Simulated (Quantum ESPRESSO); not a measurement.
# BN (P6_3/mmc): a volume series of phonon spectra, part 5 of 9

Wanted: mode Grüneisen parameters of BN and a free-energy fit over volumes.

Measurements to reproduce:
- volume expansion coefficient 39.6 1e-6/K near room temperature (given in “Anisotropic thermo-mechanical response of layered hexagonal boron nitride and black phosphorus: application as a simultaneous pressure and temperature sensor”, 2023, arxiv:2307.07533)

Quantum ESPRESSO 7.5; DFT LDA, scalar-relativistic, plane waves, GBRV ultrasoft pseudopotentials.

So far. Step 4 (Ground state at this cell): On a basis chosen for the relaxed cell the pressure is 0.035 GPa, small enough for phonons. Step 5 (Zone-centre response): The Born charges sum to zero within 0.0056 e; the rest is removed before use. Acoustic frequencies in this log differ from zero by the error of the sum rule, which ph.x does not impose.

The database entry behind the starting cell differs from later determinations by our own check (about 0.3 % short, minor phase), so it need not match the best structure at ambient conditions.

## Step 6: A displaced supercell, k-mesh 3×3×2

One atom (for the harmonic constants) or a pair of atoms (for the cubic ones) is moved by a few hundredths of an ångström; the forces on all atoms give a column of force constants. The threshold is tight because the forces are small.

System of this step: BN. The cell holds 72 atoms: 36 B and 36 N. Cell: a = 7.476 Å, b = 7.476 Å, c = 12.928 Å, α = 90.0°, β = 90.0°, γ = 120.0°. It derives from BN, repeated 3×3×2.

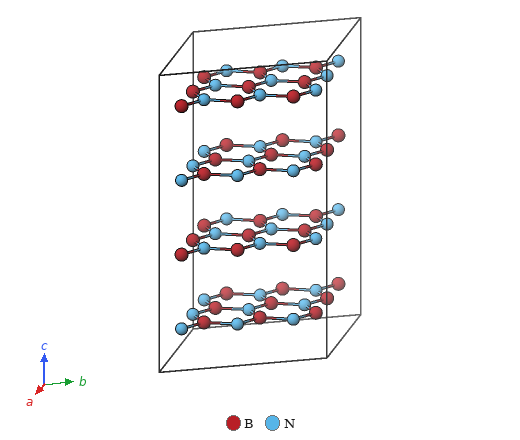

The cell of this step (boron red, nitrogen blue).

disp-00002.in

```
&control
   calculation = 'scf'
   prefix = 'x'
   outdir = './tmp'
   pseudo_dir = './pseudo'
   tprnfor = .true.
   disk_io = 'none'
/
&system
   ibrav = 0
   nat = 72
   ntyp = 2
   ecutwfc = 45.0
   ecutrho = 270.0
   occupations = 'fixed'
   nbnd = 146
/
&electrons
   conv_thr = 1.0d-11
   mixing_beta = 0.7
   electron_maxstep = 100
/
ATOMIC_SPECIES
 B      10.8100  B.upf
 N      14.0070  N.upf
CELL_PARAMETERS angstrom
     7.475805854    0.000000000    0.000000000
    -3.737902926    6.474237784    0.000000000
     0.000000000    0.000000000   12.927781748
ATOMIC_POSITIONS crystal
 B      0.111111111   0.222222222   0.125000000
 B      0.444444444   0.222222222   0.125000000
 B      0.777777778   0.222222222   0.125000000
 B      0.111111111   0.555555556   0.125000000
 B      0.444444444   0.555555556   0.125000000
 B      0.777777778   0.555555556   0.125000000
 B      0.111111111   0.888888889   0.125000000
 B      0.444444444   0.888888889   0.125000000
 B      0.777777778   0.888888889   0.125000000
 B      0.111111111   0.222222222   0.625000000
 B      0.444444444   0.222222222   0.625000000
 B      0.777777778   0.222222222   0.625000000
 B      0.111111111   0.555555556   0.625000000
 B      0.444444444   0.555555556   0.625000000
 B      0.777777778   0.555555556   0.625000000
 B      0.111111111   0.888888889   0.625000000
 B      0.444444444   0.888888889   0.625000000
 B      0.777777778   0.888888889   0.625000000
 B      0.222222222   0.111111111   0.375000000
 B      0.555555556   0.111111111   0.375000000
 B      0.888888889   0.111111111   0.375000000
 B      0.222222222   0.444444444   0.375000000
 B      0.555555556   0.444444444   0.375000000
 B      0.888888889   0.444444444   0.375000000
 B      0.222222222   0.777777778   0.375000000
 B      0.555555556   0.777777778   0.375000000
 B      0.888888889   0.777777778   0.375000000
 B      0.222222222   0.111111111   0.875000000
 B      0.555555556   0.111111111   0.875000000
 B      0.888888889   0.111111111   0.875000000
 B      0.222222222   0.444444444   0.875000000
 B      0.555555556   0.444444444   0.875000000
 B      0.888888889   0.444444444   0.875000000
 B      0.222222222   0.777777778   0.875000000
 B      0.555555556   0.777777778   0.875000000
 B      0.888888889   0.777777778   0.875000000
 N      0.112450364   0.222222222   0.376339253
 N      0.444444444   0.222222222   0.375000000
 N      0.777777778   0.222222222   0.375000000
 N      0.111111111   0.555555556   0.375000000
 N      0.444444444   0.555555556   0.375000000
 N      0.777777778   0.555555556   0.375000000
 N      0.111111111   0.888888889   0.375000000
 N      0.444444444   0.888888889   0.375000000
 N      0.777777778   0.888888889   0.375000000
 N      0.111111111   0.222222222   0.875000000
 N      0.444444444   0.222222222   0.875000000
 N      0.777777778   0.222222222   0.875000000
 N      0.111111111   0.555555556   0.875000000
 N      0.444444444   0.555555556   0.875000000
 N      0.777777778   0.555555556   0.875000000
 N      0.111111111   0.888888889   0.875000000
 N      0.444444444   0.888888889   0.875000000
 N      0.777777778   0.888888889   0.875000000
 N      0.222222222   0.111111111   0.125000000
 N      0.555555556   0.111111111   0.125000000
 N      0.888888889   0.111111111   0.125000000
 N      0.222222222   0.444444444   0.125000000
 N      0.555555556   0.444444444   0.125000000
 N      0.888888889   0.444444444   0.125000000
 N      0.222222222   0.777777778   0.125000000
 N      0.555555556   0.777777778   0.125000000
 N      0.888888889   0.777777778   0.125000000
 N      0.222222222   0.111111111   0.625000000
 N      0.555555556   0.111111111   0.625000000
 N      0.888888889   0.111111111   0.625000000
 N      0.222222222   0.444444444   0.625000000
 N      0.555555556   0.444444444   0.625000000
 N      0.888888889   0.444444444   0.625000000
 N      0.222222222   0.777777778   0.625000000
 N      0.555555556   0.777777778   0.625000000
 N      0.888888889   0.777777778   0.625000000
K_POINTS automatic
 3 3 2 0 0 0
```

Launch:

```bash
$ OMP_NUM_THREADS=1 mpirun -n 4 pw.x -nk 4 -in disp-00002.in > disp-00002.out
```

The log of the run:

```text
[banner, memory and clock lines left out]
Program PWSCF v.7.5

     G-vector sticks info

     bravais-lattice index     =            0
     lattice parameter (alat)  =      14.1272  a.u.
     unit-cell volume          =    4222.4768 (a.u.)^3
     number of atoms/cell      =           72
     number of atomic types    =            2
     number of electrons       =       288.00
     number of Kohn-Sham states=          146
     kinetic-energy cutoff     =      45.0000  Ry
     charge density cutoff     =     270.0000  Ry
     scf convergence threshold =      1.0E-11
     mixing beta               =       0.7000
     number of iterations used =            8  plain     mixing
     Exchange-correlation= SLA  PZ   NOGX NOGC
                           (   1   1   0   0   0   0   0)

     celldm(1)=  14.127226  celldm(2)=   0.000000  celldm(3)=   0.000000
     celldm(4)=   0.000000  celldm(5)=   0.000000  celldm(6)=   0.000000

     crystal axes: (cart. coord. in units of alat)
               a(1) = (   1.000000   0.000000   0.000000 )
               a(2) = (  -0.500000   0.866025   0.000000 )
               a(3) = (   0.000000   0.000000   1.729283 )

     reciprocal axes: (cart. coord. in units 2 pi/alat)
               b(1) = (  1.000000  0.577350 -0.000000 )
               b(2) = (  0.000000  1.154701  0.000000 )
               b(3) = (  0.000000 -0.000000  0.578274 )

     PseudoPot. # 1 for B  read from file:
     ./pseudo/B.upf
     Pseudo is Ultrasoft + core correction, Zval =  3.0
     Using radial grid of  781 points,  4 beta functions with:
                l(1) =   0
                l(2) =   0
                l(3) =   1
                l(4) =   1
     Q(r) pseudized with  8 coefficients,  rinner =    1.100   1.100   1.100

     PseudoPot. # 2 for N  read from file:
     ./pseudo/N.upf
     Pseudo is Ultrasoft + core correction, Zval =  5.0
     Using radial grid of  729 points,  4 beta functions with:
                l(1) =   0
                l(2) =   0
                l(3) =   1
                l(4) =   1
     Q(r) pseudized with  8 coefficients,  rinner =    0.900   0.900   0.900

     atomic species   valence    mass     pseudopotential
     B                 3.00    10.81000     B ( 1.00)
     N                 5.00    14.00700     N ( 1.00)

     No symmetry found

   Cartesian axes

     site n.     atom                  positions (alat units)
         1        B      tau(   1) = (   0.0000000   0.1924501   0.2161603  )
         2        B      tau(   2) = (   0.3333333   0.1924501   0.2161603  )
         3        B      tau(   3) = (   0.6666667   0.1924501   0.2161603  )
         4        B      tau(   4) = (  -0.1666667   0.4811252   0.2161603  )
         5        B      tau(   5) = (   0.1666667   0.4811252   0.2161603  )
         6        B      tau(   6) = (   0.5000000   0.4811252   0.2161603  )
         7        B      tau(   7) = (  -0.3333333   0.7698004   0.2161603  )
         8        B      tau(   8) = (  -0.0000000   0.7698004   0.2161603  )
         9        B      tau(   9) = (   0.3333333   0.7698004   0.2161603  )
        10        B      tau(  10) = (   0.0000000   0.1924501   1.0808017  )
        11        B      tau(  11) = (   0.3333333   0.1924501   1.0808017  )
        12        B      tau(  12) = (   0.6666667   0.1924501   1.0808017  )
        13        B      tau(  13) = (  -0.1666667   0.4811252   1.0808017  )
        14        B      tau(  14) = (   0.1666667   0.4811252   1.0808017  )
        15        B      tau(  15) = (   0.5000000   0.4811252   1.0808017  )
        16        B      tau(  16) = (  -0.3333333   0.7698004   1.0808017  )
[...]
29        B      tau(  29) = (   0.5000000   0.0962250   1.5131224  )
        30        B      tau(  30) = (   0.8333333   0.0962250   1.5131224  )
        31        B      tau(  31) = (   0.0000000   0.3849002   1.5131224  )
        32        B      tau(  32) = (   0.3333333   0.3849002   1.5131224  )
        33        B      tau(  33) = (   0.6666667   0.3849002   1.5131224  )
        34        B      tau(  34) = (  -0.1666667   0.6735753   1.5131224  )
        35        B      tau(  35) = (   0.1666667   0.6735753   1.5131224  )
        36        B      tau(  36) = (   0.5000000   0.6735753   1.5131224  )
        37        N      tau(  37) = (   0.0013393   0.1924501   0.6507970  )
        38        N      tau(  38) = (   0.3333333   0.1924501   0.6484810  )
        39        N      tau(  39) = (   0.6666667   0.1924501   0.6484810  )
        40        N      tau(  40) = (  -0.1666667   0.4811252   0.6484810  )
        41        N      tau(  41) = (   0.1666667   0.4811252   0.6484810  )
        42        N      tau(  42) = (   0.5000000   0.4811252   0.6484810  )
        43        N      tau(  43) = (  -0.3333333   0.7698004   0.6484810  )
        44        N      tau(  44) = (  -0.0000000   0.7698004   0.6484810  )
        45        N      tau(  45) = (   0.3333333   0.7698004   0.6484810  )
        46        N      tau(  46) = (   0.0000000   0.1924501   1.5131224  )
        47        N      tau(  47) = (   0.3333333   0.1924501   1.5131224  )
        48        N      tau(  48) = (   0.6666667   0.1924501   1.5131224  )
        49        N      tau(  49) = (  -0.1666667   0.4811252   1.5131224  )
        50        N      tau(  50) = (   0.1666667   0.4811252   1.5131224  )
        51        N      tau(  51) = (   0.5000000   0.4811252   1.5131224  )
        52        N      tau(  52) = (  -0.3333333   0.7698004   1.5131224  )
[...]
65        N      tau(  65) = (   0.5000000   0.0962250   1.0808017  )
        66        N      tau(  66) = (   0.8333333   0.0962250   1.0808017  )
        67        N      tau(  67) = (   0.0000000   0.3849002   1.0808017  )
        68        N      tau(  68) = (   0.3333333   0.3849002   1.0808017  )
        69        N      tau(  69) = (   0.6666667   0.3849002   1.0808017  )
        70        N      tau(  70) = (  -0.1666667   0.6735753   1.0808017  )
        71        N      tau(  71) = (   0.1666667   0.6735753   1.0808017  )
        72        N      tau(  72) = (   0.5000000   0.6735753   1.0808017  )

     number of k points=    10
                       cart. coord. in units 2pi/alat
        k(    1) = (   0.0000000   0.0000000   0.0000000), wk =   0.1111111
        k(    2) = (   0.0000000   0.0000000  -0.2891372), wk =   0.1111111
        k(    3) = (   0.0000000   0.3849002   0.0000000), wk =   0.2222222
        k(    4) = (   0.0000000   0.3849002  -0.2891372), wk =   0.2222222
        k(    5) = (   0.3333333   0.5773503   0.0000000), wk =   0.2222222
[...]
total energy              =    -962.42797345 Ry
     estimated scf accuracy    <       0.00005608 Ry

     iteration # 13     ecut=    45.00 Ry     beta= 0.70
     Davidson diagonalization with overlap
     ethr =  1.95E-08,  avg # of iterations =  1.0

     total energy              =    -962.42795754 Ry
     estimated scf accuracy    <       0.00003556 Ry

     iteration # 14     ecut=    45.00 Ry     beta= 0.70
     Davidson diagonalization with overlap
     ethr =  1.23E-08,  avg # of iterations =  3.8

     total energy              =    -962.42796472 Ry
     estimated scf accuracy    <       0.00000024 Ry

     iteration # 15     ecut=    45.00 Ry     beta= 0.70
     Davidson diagonalization with overlap
     ethr =  8.34E-11,  avg # of iterations =  5.5

     total energy              =    -962.42796511 Ry
     estimated scf accuracy    <       0.00000023 Ry

     iteration # 16     ecut=    45.00 Ry     beta= 0.70
     Davidson diagonalization with overlap
     ethr =  8.10E-11,  avg # of iterations =  2.0

     total energy              =    -962.42796511 Ry
     estimated scf accuracy    <       0.00000003 Ry

     iteration # 17     ecut=    45.00 Ry     beta= 0.70
     Davidson diagonalization with overlap
     ethr =  9.64E-12,  avg # of iterations =  5.0

     total energy              =    -962.42796513 Ry
     estimated scf accuracy    <       0.00000003 Ry

     iteration # 18     ecut=    45.00 Ry     beta= 0.70
     Davidson diagonalization with overlap
     ethr =  9.64E-12,  avg # of iterations =  1.0

     total energy              =    -962.42796513 Ry
     estimated scf accuracy    <       0.00000001 Ry

     iteration # 19     ecut=    45.00 Ry     beta= 0.70
     Davidson diagonalization with overlap
     ethr =  4.79E-12,  avg # of iterations =  3.0

     total energy              =    -962.42796513 Ry
     estimated scf accuracy    <          5.7E-10 Ry

     iteration # 20     ecut=    45.00 Ry     beta= 0.70
     Davidson diagonalization with overlap
     ethr =  1.99E-13,  avg # of iterations =  3.3

     total energy              =    -962.42796513 Ry
     estimated scf accuracy    <          1.4E-10 Ry

     iteration # 21     ecut=    45.00 Ry     beta= 0.70
     Davidson diagonalization with overlap
     ethr =  1.00E-13,  avg # of iterations =  1.3

     total energy              =    -962.42796513 Ry
     estimated scf accuracy    <          4.8E-11 Ry

     iteration # 22     ecut=    45.00 Ry     beta= 0.70
     Davidson diagonalization with overlap
     ethr =  1.00E-13,  avg # of iterations =  2.0

     End of self-consistent calculation

          k = 0.0000 0.0000 0.0000 ( 21461 PWs)   bands (ev):

   -12.8748 -12.6914 -12.6910 -12.4917 -10.8501 -10.8480 -10.8468 -10.8468
   -10.8457 -10.8438 -10.7188 -10.7144 -10.7128 -10.7126 -10.7125 -10.7124
   -10.7123 -10.7122 -10.7121 -10.7119 -10.7103 -10.7058 -10.5730 -10.5713
   -10.5702 -10.5702 -10.5690 -10.5668  -8.9166  -8.9165  -8.9123  -8.9122
    -8.9117  -8.9116  -8.9075  -8.9074  -3.3042  -3.3032  -3.2041  -3.2031
    -3.2031  -3.2020  -3.0995  -3.0985  -2.2469  -2.2428  -2.2428  -2.2386
    -2.2327  -2.2283  -2.2283  -2.2250  -2.0627  -2.0589  -2.0576  -2.0575
    -2.0564  -2.0541  -2.0215  -2.0161  -2.0138  -2.0135  -2.0134  -2.0133
    -2.0133  -2.0131  -2.0131  -2.0128  -2.0106  -2.0042  -1.9526  -1.9502
    -1.9490  -1.9489  -1.9475  -1.9435  -1.6982  -0.6034  -0.6025   0.8023
     1.1753   1.1770   1.1790   1.1794   1.1801   1.1814   1.2038   1.2087
     1.2098   1.2099   1.2108   1.2141   1.2395   1.2474   1.2492   1.2492
     1.2494   1.2494   1.2494   1.2494   1.2496   1.2496   1.2514   1.2607
     1.2857   1.2885   1.2894   1.2894   1.2905   1.2981   2.1156   2.1212
     2.1221   2.1229   2.1230   2.1232   2.1233   2.1235   2.1236   2.1244
     2.1253   2.1309   3.2267   3.2287   3.2299   3.2299   3.2310   3.2331
[...]
9.3583   9.3585

          k = 0.0000 0.0000-0.2891 ( 21532 PWs)   bands (ev):

[...]
9.5025   9.5043

          k = 0.0000 0.3849 0.0000 ( 21522 PWs)   bands (ev):

[...]
9.2699   9.5780

          k = 0.0000 0.3849-0.2891 ( 21528 PWs)   bands (ev):

[...]
9.3605   9.3642

          k = 0.3333 0.5774 0.0000 ( 21543 PWs)   bands (ev):

[...]
9.0353   9.0362

          k = 0.3333 0.5774-0.2891 ( 21552 PWs)   bands (ev):

[...]
9.0974   9.0980

          k =-0.3333 0.1925 0.0000 ( 21522 PWs)   bands (ev):

[...]
9.2693   9.5773

          k = 0.3333 0.1925 0.0000 ( 21522 PWs)   bands (ev):

[...]
9.2705   9.5777

          k =-0.3333 0.1925-0.2891 ( 21528 PWs)   bands (ev):

[...]
9.3593   9.3634

          k = 0.3333 0.1925-0.2891 ( 21528 PWs)   bands (ev):

[...]
0.3250   0.3276   0.3302   0.3335   0.3989   0.4039   0.4176   0.4224
     0.6418   0.6470   0.7190   0.7243   0.7779   0.7836   0.8499   0.8515
     0.8535   0.8551   1.0467   1.0484   1.0506   1.0555   1.1024   1.1049
     1.1070   1.1125   1.5598   1.5646   2.0992   2.1051   2.1492   2.1554
     2.3864   2.3884   2.3914   2.3939   2.5188   2.5202   2.5229   2.5244
     2.5677   2.5742   2.6051   2.6118   3.0570   3.0636   3.0745   3.0788
     3.0980   3.1046   3.7487   3.7503   3.7539   3.7555   3.8285   3.8298
     3.8327   3.8339   4.1026   4.1079   4.6266   4.6274   4.6316   4.6324
     9.3612   9.3653

     highest occupied, lowest unoccupied level (ev):     4.8260    9.0353

!    total energy              =    -962.42796513 Ry
     estimated scf accuracy    <          5.3E-12 Ry

     The total energy is the sum of the following terms:
     one-electron contribution =    -258.44989181 Ry
     hartree contribution      =     280.71477340 Ry
     xc contribution           =    -303.23468558 Ry
     ewald contribution        =    -681.45816114 Ry

     convergence has been achieved in  22 iterations

     Forces acting on atoms (cartesian axes, Ry/au):

     atom    1 type  1   force =     0.00007784   -0.00000049   -0.00023112
     atom    2 type  1   force =     0.00006981    0.00005144    0.00002935
     atom    3 type  1   force =    -0.00014466    0.00005297   -0.00005417
     atom    4 type  1   force =    -0.00007862    0.00008450   -0.00003047
     atom    5 type  1   force =     0.00011988    0.00004901    0.00000470
     atom    6 type  1   force =    -0.00003786    0.00000012    0.00000127
     atom    7 type  1   force =     0.00001572   -0.00007715    0.00001169
     atom    8 type  1   force =    -0.00001675    0.00000024   -0.00000503
     atom    9 type  1   force =    -0.00000048   -0.00016071   -0.00003665
     atom   10 type  1   force =     0.00007976   -0.00000054   -0.00023789
     atom   11 type  1   force =    -0.00014722   -0.00005501   -0.00005417
     atom   12 type  1   force =     0.00007051   -0.00005264    0.00002971
     atom   13 type  1   force =     0.00012135   -0.00004933    0.00000602
     atom   14 type  1   force =    -0.00007982   -0.00008540   -0.00002953
     atom   15 type  1   force =    -0.00003782    0.00000012    0.00000220
     atom   16 type  1   force =    -0.00000029    0.00016401   -0.00003633
[...]
atom   65 type  2   force =     0.00003690   -0.00001043   -0.00000350
     atom   66 type  2   force =    -0.00009213   -0.00003490    0.00010458
     atom   67 type  2   force =    -0.00003160    0.00009645    0.00015260
     atom   68 type  2   force =     0.00004800    0.00004194    0.00002438
     atom   69 type  2   force =    -0.00002981    0.00000344   -0.00002019
     atom   70 type  2   force =     0.00002508   -0.00000707    0.00000141
     atom   71 type  2   force =     0.00000717    0.00001692   -0.00000891
     atom   72 type  2   force =    -0.00002424   -0.00004523    0.00000221

     Total force =     0.026394     Total SCF correction =     0.000001
     Message from routine punch:
     Nothing written, as per user request (disk_io='none')
```

Run time: 17 min. Hardware: 4 MPI ranks of Arm Neoverse V1, shared host.

Numbers from this step:

* gap on the k-mesh: 4.209 eV

Force (size) by element, in eV/Å:

```
element  atoms   mean  spread (r.m.s.)  least  largest
      B     36  0.020            0.052  0.000    0.222
      N     36  0.025            0.095  0.001    0.581
```

The atoms with the largest values:

```
atom        x, y, z (Å)           force (eV/Å)
 N37   0.01, 1.44, 4.87  -0.561, 0.008, -0.152
 B19   1.25, 0.72, 4.85   0.194, -0.069, 0.083
 B21   6.23, 0.72, 4.85    0.187, 0.063, 0.088
 B22   0.00, 2.88, 4.85   0.076, -0.003, 0.085
 N38   2.49, 1.44, 4.85  0.055, -0.003, -0.018
 N39   4.98, 1.44, 4.85   0.054, 0.003, -0.017
 N41   1.25, 3.60, 4.85   0.002, 0.033, -0.018
 N40  -1.25, 3.60, 4.85  0.002, -0.033, -0.017
```

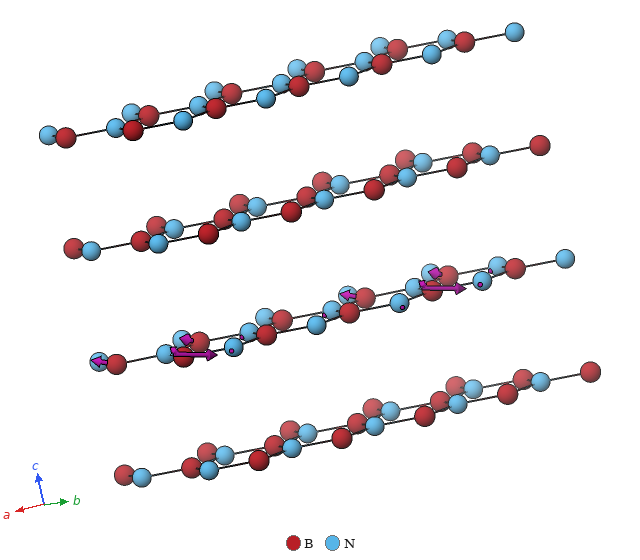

Force as arrows, the longest 0.581 eV/Å. Drawn is a stretch of 10 Å of the 13 Å that the cell measures along c and a slice 4 Å thick, seen at a slant to the ac plane, with neighbouring cells across it.

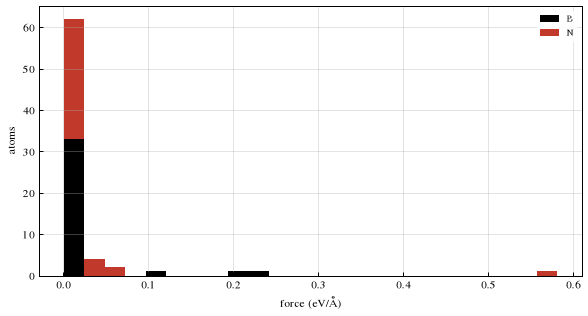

Force as a stacked histogram.

(Part 5 of 9 ends here.)

[Logs are printed without paths, hosts, clocks, repeated set-up lines and the standing remarks that a program may print on its own settings, such as how far it seeks lower states.]

[Hosts, paths, dates, database ids (printed as entryN), source tags and the programs' standing remarks are cut or masked in the printed files.]

[A step with changed settings may run another functional than the one named; its input shows which.]

[Of the runs on displaced cells, only some may be shown.]
